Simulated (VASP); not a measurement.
# Band-edge properties of CdTe, part 3 of 7

The runs below take CdTe at its given cell and follow the band edges through several levels. The start is a cell from a database of measured crystal structures.

VASP 6.6.1, plane waves and PAW; the level of theory is named at each step.

Still holding for the runs below: LASPH is switched on together with spin-orbit coupling, so the change from the scalar run holds both.

So far, least gap on mesh and path (eV): step 3 (bands on a dense mesh, PBEsol) 0.759; step 5 (bands with spin-orbit coupling, PBEsol, spin-orbit coupling) 0.488.

The database entry behind the starting cell differs from later determinations by our own check (an axis about 1.1 % short against later determinations), so it need not match the best structure at ambient conditions.

## Step 6: Effective masses with spin-orbit coupling

Level of this step: PBEsol, spin-orbit coupling; plane waves and PAW (Cd, Te) (VASP).

The masses are taken again with the coupling, at the edges of the step before.

File INCAR:

```
SYSTEM = CdTe
PREC = Accurate
ENCUT = 400
EDIFF = 1E-08
NELM = 100
ISMEAR = 0
SIGMA = 0.02
LREAL = .FALSE.
ALGO = Normal
GGA = PS
LNONCOLLINEAR = .TRUE.
MAGMOM = 0 0 0 0 0 0
NBANDS = 30
GGA_COMPAT = .FALSE.
LASPH = .TRUE.
LSORBIT = .TRUE.
LORBIT = 11
LWAVE = .FALSE.
LCHARG = .FALSE.
KPAR = 4
```

File POSCAR:

```
CdTe
1.0
    0.0000000000      3.2050000000      3.2050000000
    3.2050000000      0.0000000000      3.2050000000
    3.2050000000      3.2050000000      0.0000000000
Cd Te
1 1
Direct
    0.0000000000      0.0000000000      0.0000000000
    0.7500000000      0.7500000000      0.7500000000
```

File KPOINTS:

```
Automatic mesh
0
Gamma
8 8 8
0 0 0
```

File KPOINTS_OPT:

```
points round the band edges
26
Reciprocal
  0.0000000000   0.0000000000   0.0000000000 1
  0.0000000000   0.0000000000   0.0000000000 1
  0.0000000000  -0.0040807327  -0.0040807327 1
 -0.0000000000   0.0040807327   0.0040807327 1
 -0.0040807327   0.0000000000  -0.0040807327 1
  0.0040807327   0.0000000000   0.0040807327 1
 -0.0040807327  -0.0040807327   0.0000000000 1
  0.0040807327   0.0040807327   0.0000000000 1
  0.0000000000  -0.0153027478  -0.0153027478 1
 -0.0000000000   0.0153027478   0.0153027478 1
 -0.0153027478   0.0000000000  -0.0153027478 1
  0.0153027478   0.0000000000   0.0153027478 1
 -0.0153027478  -0.0153027478   0.0000000000 1
  0.0153027478   0.0153027478   0.0000000000 1
  0.0000000000  -0.0040807327  -0.0040807327 1
 -0.0000000000   0.0040807327   0.0040807327 1
 -0.0040807327   0.0000000000  -0.0040807327 1
  0.0040807327   0.0000000000   0.0040807327 1
 -0.0040807327  -0.0040807327   0.0000000000 1
  0.0040807327   0.0040807327   0.0000000000 1
  0.0000000000  -0.0153027478  -0.0153027478 1
 -0.0000000000   0.0153027478   0.0153027478 1
 -0.0153027478   0.0000000000  -0.0153027478 1
  0.0153027478   0.0000000000   0.0153027478 1
 -0.0153027478  -0.0153027478   0.0000000000 1
  0.0153027478   0.0153027478   0.0000000000 1
```

Potentials, in the order of the species: Cd and Te (PBE family, release 64).

Run with:

```
> mpirun -np 4 vasp_ncl
```

What it wrote:

```text
[... set-up lines as in an earlier step ...]
 entering main loop
       N       E                     dE             d eps       ncg     rms          rms(c)
[... 12 cycles as in an earlier step ...]
DAV:  13    -0.560015489545E+01    0.18191E-06   -0.78348E-07  2924   0.113E-02    0.129E-02
DAV:  14    -0.560015497945E+01   -0.84003E-07   -0.99905E-07  2760   0.816E-03    0.408E-03
DAV:  15    -0.560015491015E+01    0.69306E-07   -0.42852E-07  2760   0.454E-03    0.525E-03
DAV:  16    -0.560015494864E+01   -0.38491E-07   -0.26346E-08  2928   0.838E-04    0.248E-03
DAV:  17    -0.560015498324E+01   -0.34607E-07   -0.15157E-09  1692   0.218E-04    0.105E-03
DAV:  18    -0.560015501586E+01   -0.32612E-07   -0.37996E-09  2294   0.350E-04    0.167E-04
DAV:  19    -0.560015500953E+01    0.63299E-08   -0.55918E-10  1512   0.128E-04
   1 F= -.56001550E+01 E0= -.56001550E+01  d E =-.413838E-21  mag=    -0.0000    -0.0000     0.0000
 Start KPOINTS_OPT (optional k-point list driver)
k-point batch [1-26\26]
       N       E                     dE             ncg
DAV:   1     0.131479443120E+04    0.11006E+04     1576
DAV:   2    -0.137501733758E+04   -0.26898E+04     1798
DAV:   3    -0.150429814076E+04   -0.12928E+03     1788
DAV:   4    -0.150615455066E+04   -0.18564E+01     2008
DAV:   5    -0.150617042112E+04   -0.15870E-01     1770
DAV:   6    -0.150617085180E+04   -0.43068E-03     2026
DAV:   7    -0.150617085730E+04   -0.55009E-05     1776
DAV:   8    -0.150617085746E+04   -0.15771E-06     2022
DAV:   9    -0.150617085746E+04   -0.32862E-08     1438
```

Elapsed: 52 s, on 4 MPI ranks of Intel Xeon Platinum 8488C (Sapphire Rapids), shared host; peak memory 1.4 GiB; 3.4 min of CPU time.

OUTCAR, selected parts (step 6):

```text
   NELECT =      18.0000    total number of electrons

 E-fermi :   2.9180

 k-point     1 :       0.0000    0.0000    0.0000
  band No.  band energies     occupation
    ...
     14       1.9539      1.00000
     15       2.7928      1.00000
     16       2.7928      1.00000
     17       2.7928      1.00000
     18       2.7928      1.00000
     19       3.2807      0.00000
     20       3.2807      0.00000
     21       6.8074      0.00000
     22       6.8074      0.00000
     23       7.1448      0.00000
    ...

  Total        0.6502880      0.6502880      0.6502880      0.0000000      0.0000000     -0.0000000
  in kB       15.8234875     15.8234875     15.8234875      0.0000000      0.0000000     -0.0000000
  external PRESSURE =      15.8234875 kB  Pullay stress =       0.0000000 kB

  FREE ENERGIE OF THE ION-ELECTRON SYSTEM (eV)
  ---------------------------------------------------
  free  energy   TOTEN  =        -5.6001550095 eV

  energy  without entropy=       -5.6001550095  energy(sigma->0) =       -5.60015501

 Spin-Orbit-Coupling matrix elements
 Ion:    1  E_soc:     -0.0623812
 Ion:    2  E_soc:     -0.1938901

 magnetization (x)
# of ion       s       p       d       tot
------------------------------------------
    1        0.000  -0.000   0.000   0.000
    2        0.000   0.000   0.000   0.000
--------------------------------------------------
tot          0.000  -0.000   0.000   0.000

 magnetization (y)
# of ion       s       p       d       tot
------------------------------------------
    1        0.000   0.000   0.000   0.000
    2        0.000   0.000  -0.000  -0.000
--------------------------------------------------
tot          0.000   0.000  -0.000   0.000

 magnetization (z)
# of ion       s       p       d       tot
------------------------------------------
    1        0.000  -0.000   0.000  -0.000
    2       -0.000   0.000   0.000   0.000
--------------------------------------------------
tot          0.000  -0.000   0.000  -0.000

[... 9 parts as in an earlier step ...]

[... 9 further parts left out ...]
```

Numbers from this step:

* SCF cycles: 19
* pressure: 1.582 GPa

The spin moment in the PAW sphere vanishes on all atoms.

On-site spin-orbit energy by atom:

```tsv
atom	on-site spin-orbit energy (eV)
Cd1	-0.062
Te2	-0.194
```

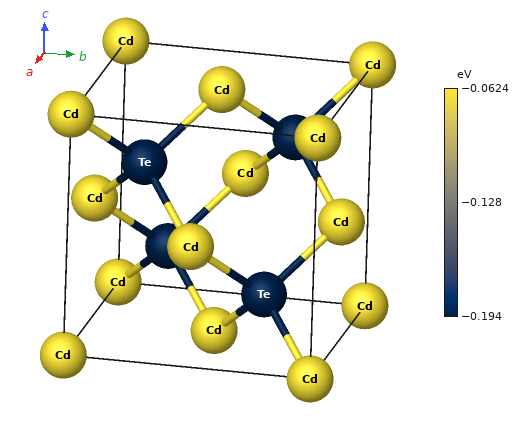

Atoms coloured by on-site spin-orbit energy. Bonds to atoms that aren't drawn are left out. Some periodic images of atoms are drawn too.

Central differences; holes have negative curvature. Effective masses along the Cartesian axes:

```tsv
edge	band from the gap	direction	step (Å⁻¹)	mass (electron masses)
VBM	-1	x	0.008	-0.4326
VBM	-2	x	0.008	-0.4326
VBM	-3	x	0.008	-0.05529
VBM	-4	x	0.008	-0.05529
VBM	-1	y	0.008	-0.4326
VBM	-2	y	0.008	-0.4326
VBM	-3	y	0.008	-0.05529
VBM	-4	y	0.008	-0.05529
VBM	-1	z	0.008	-0.4326
VBM	-2	z	0.008	-0.4326
VBM	-3	z	0.008	-0.05529
VBM	-4	z	0.008	-0.05529
VBM	-1	x	0.03	-0.423
VBM	-2	x	0.03	-0.423
VBM	-3	x	0.03	-0.0624
VBM	-4	x	0.03	-0.0624
VBM	-1	y	0.03	-0.423
VBM	-2	y	0.03	-0.423
VBM	-3	y	0.03	-0.0624
VBM	-4	y	0.03	-0.0624
VBM	-1	z	0.03	-0.423
VBM	-2	z	0.03	-0.423
VBM	-3	z	0.03	-0.0624
VBM	-4	z	0.03	-0.0624
CBM	1	x	0.008	0.04896
CBM	2	x	0.008	0.04896
CBM	1	y	0.008	0.04896
CBM	2	y	0.008	0.04896
CBM	1	z	0.008	0.04896
CBM	2	z	0.008	0.04896
CBM	1	x	0.03	0.05425
CBM	2	x	0.03	0.05425
CBM	1	y	0.03	0.05425
CBM	2	y	0.03	0.05425
CBM	1	z	0.03	0.05425
CBM	2	z	0.03	0.05425
```

(Part 3 of 7 ends here.)

[Lines on the potential files, build, host, timing and source positions are cut from VASP's logs without a mark.]

[Logs are printed without paths, hosts, clocks, repeated set-up lines and the standing remarks that a program may print on its own settings, such as how far it seeks lower states.]

[Hosts, paths, dates, database ids (printed as entryN), source tags and the programs' standing remarks are cut or masked in the printed files.]

[In band tables of VASP the shares of atoms and orbitals are scaled to a sum of 1 inside the atoms' spheres.]
